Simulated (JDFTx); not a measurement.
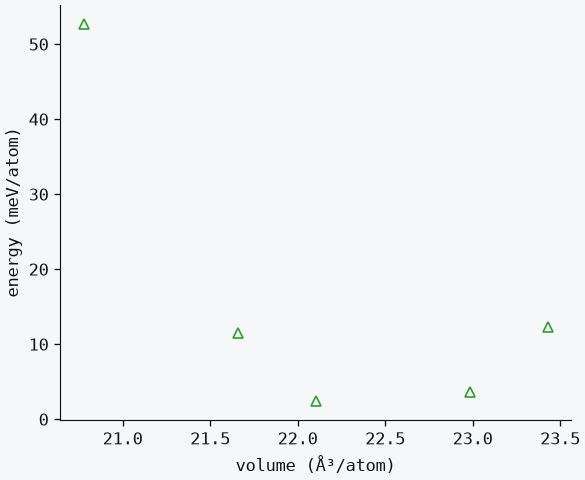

Plotted: energy against volume for Sn₂Pt, space group Fm-3m (No. 225).

Cell as given: a = 4.543 Å, b = 4.543 Å, c = 4.543 Å, α = 60.00°, β = 60.00°, γ = 60.00°; 3 atoms.

Computed with JDFTx 1.7.0 (patched build): plane-wave DFT, no spin polarisation; energies at scaled volumes of the given cell, shape and fractions fixed, counted from the fit's minimum, third-order Birch-Murnaghan fit. Level: PBEsol.

```json
{"setting": "k mesh", "value": "7×7×7"}
{"setting": "occupations", "value": "Fermi–Dirac"}
{"setting": "smearing width", "value": "0.05 eV"}
{"setting": "potentials", "value": "PseudoDojo SR PBEsol 0.4.1 standard"}
{"setting": "wave cutoff", "value": "1143 eV"}
{"setting": "density cutoff", "value": "9143 eV"}
```

The points at volume 21.22 Å³/atom and 22.54 Å³/atom are left out of the plot. What values does the calculation give there?

| volume (Å³/atom) | energy (meV/atom) |
| --- | --- |
| 21.22 | 27.91 |
| 22.54 | 0.04 |

Keep in mind: spin-orbit coupling left out, heavy elements.
